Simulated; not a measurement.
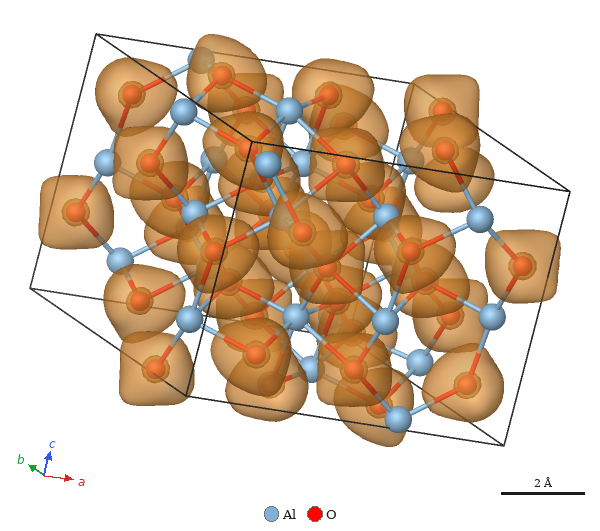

The picture shows: Al$_{24}$O$_{35}$ (cell charge +1, with a compensating background) (cell with a defect). Isosurface of the ELF at 0.65 (orange), seen slightly off an axis. Only the valence region is drawn (cores and ρ < 0.01 e/Å³ removed). Sticks mark near contacts.

Spin-polarised.

Level of theory: DFT PBE, scalar-relativistic, plane waves, PAW.

In a PAW calculation such maps are meaningful between the atoms, not at the nuclei.

Identify the bonds, lone pairs and shells in this picture.

The surface consists of 35 regions on O in which the atom's valence shell and bonds are merged and one pocket between the atoms, centred on no nucleus (multi-centre or interstitial), counted in one cell of 59 atoms. Regions shared between cells count once. Profiles from the grid: Al–O (1.81 Å): the ELF peaks at about 0.85 in the valence shell of O, 0.7 Å from its nucleus, and is about 0.85 at the midpoint. Al–O (1.86 Å): the ELF peaks at about 0.85 in the valence shell of O, 0.7 Å from its nucleus, and is about 0.80 at the midpoint.

Cost: the PBE relaxation behind this (59 atoms in its input) took 33 s of wall time on 8 threads of virtual AMD Turin (Zen 5), with a peak memory of 3.1 GiB. The host was shared, so the time is rough. The program was a development build.
